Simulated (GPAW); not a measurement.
Consider InP.

Input

```
from ase import Atoms
from ase.dft.bandgap import bandgap
from ase.io import write
from ase.units import Bohr, GPa
from gpaw import GPAW, PW
from gpaw.elf import elf_from_dft_calculation

atoms = Atoms(['In', 'P'],
              cell=[[3.91572259, 0.0, 0.0],
                    [1.957861295, 3.3911152371, 0.0],
                    [1.957861295, 1.1303717457, 3.1971741066]],
              scaled_positions=[[0.0, 0.0, 0.0],
                                [0.5, 0.5, 0.5]],
              pbc=True)

calc = GPAW(mode=PW(600),
            xc='PBE',
            kpts={'size': (8, 8, 8), 'gamma': True},
            occupations={'name': 'methfessel-paxton', 'order': 0, 'width': 0.05},
            nbands=18,
            convergence={'density': 1e-05, 'energy': 1e-05},
            maxiter=150,
            txt='gpaw.txt')
atoms.calc = calc
energy = atoms.get_potential_energy()
forces = atoms.get_forces()
stress = atoms.get_stress()
calc.write('gs.gpw')
write('result.traj', atoms)
print(f'Energy: {energy:.6f} eV')
print('Forces (eV/A):')
print(forces.round(4))
print('Stress (GPa):', (stress / GPa).round(3))
print('Fermi level:', round(calc.get_fermi_level(), 4), 'eV')
print(f'Gap: {bandgap(calc)[0]:.4f} eV, direct: {bandgap(calc, direct=True)[0]:.4f} eV')

# fields on the real-space grid
write('density.cube', atoms, data=calc.get_pseudo_density() * Bohr**3)
write('potential.cube', atoms, data=calc.get_electrostatic_potential())
write('elf.cube', atoms, data=elf_from_dft_calculation(calc).data)
```

Launched as:

```sh
OMP_NUM_THREADS=1 python run.py
```

Below, planes, directions and counts refer to the conventional cell (a = 5.54 Å, b = 5.54 Å, c = 5.54 Å, α = 90.00°, β = 90.00°, γ = 90.00°).

Space group Fm-3m; a structure from a database of computed crystals, not necessarily the ambient phase.

These are results of GPAW, Kohn-Sham DFT of a periodic cell, PBE, GPAW PAW data sets (gpaw-data 1.2.1), not measurements.

Q: Predict the valence pseudo-density and electron localisation function between the atoms.

A: In–P (2.77 Å): ρ is about 0.3 e/Å³ halfway; the ELF peaks at about 0.80 in the valence shell of P, 1.0 Å from its nucleus, and is about 0.45 at the midpoint.

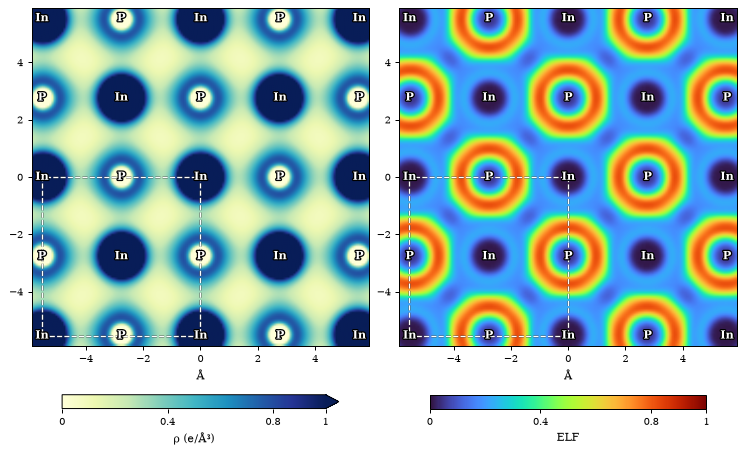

Computed valence pseudo-density and electron localisation function on the (001) plane of the conventional cell, in this order. 

In a PAW calculation such maps are meaningful between the atoms, not at the nuclei.

The PBE single point behind this (2 atoms in its input) took 14 s of wall time on one thread of Intel Xeon Platinum 8375C (Ice Lake). The host was shared with other jobs, which can slow a run.
